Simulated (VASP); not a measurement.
# TiO: crystal structure

TiO, hexagonal, space group P6̄m2 (No. 187), with a = 2.809 Å and c = 2.827 Å. The picture shows the structure after relaxing cell and atoms with r²SCAN in VASP.

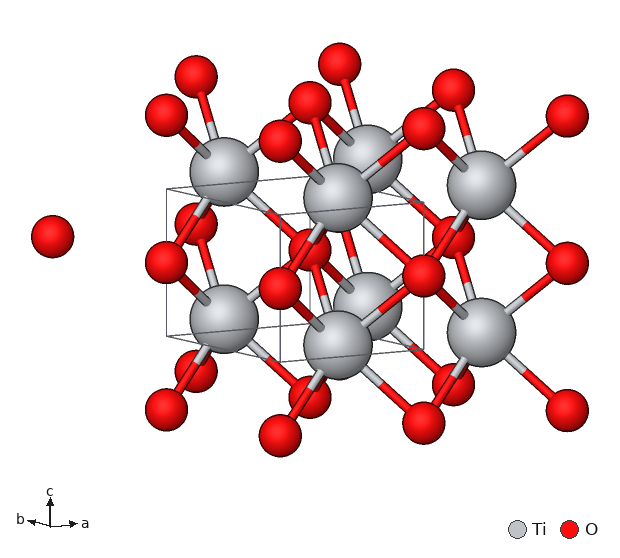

The frame is the conventional cell. Atoms beyond the cell are drawn where they complete the neighbours of those inside.

## Read from the plot

1. By how many O atoms is Ti surrounded, and in which shape?
2. And seen from O: to which atoms is it bound?
3. Which formula do these two numbers give?

## Answers

1. Six O, at the corners of a trigonal prism, 2.15 Å away.
2. To six Ti.
3. Each Ti has 6 bonds to O and each O has 6 to Ti, so there is 6/6 = 1 O for each Ti: TiO.

Run time: 2.2 min on 4 MPI ranks of Intel Xeon 6975P-C (Granite Rapids), shared host (VASP, cell relaxation, r2SCAN, TiO, 2 atoms, k-mesh 18×18×14, cutoff 520 eV).
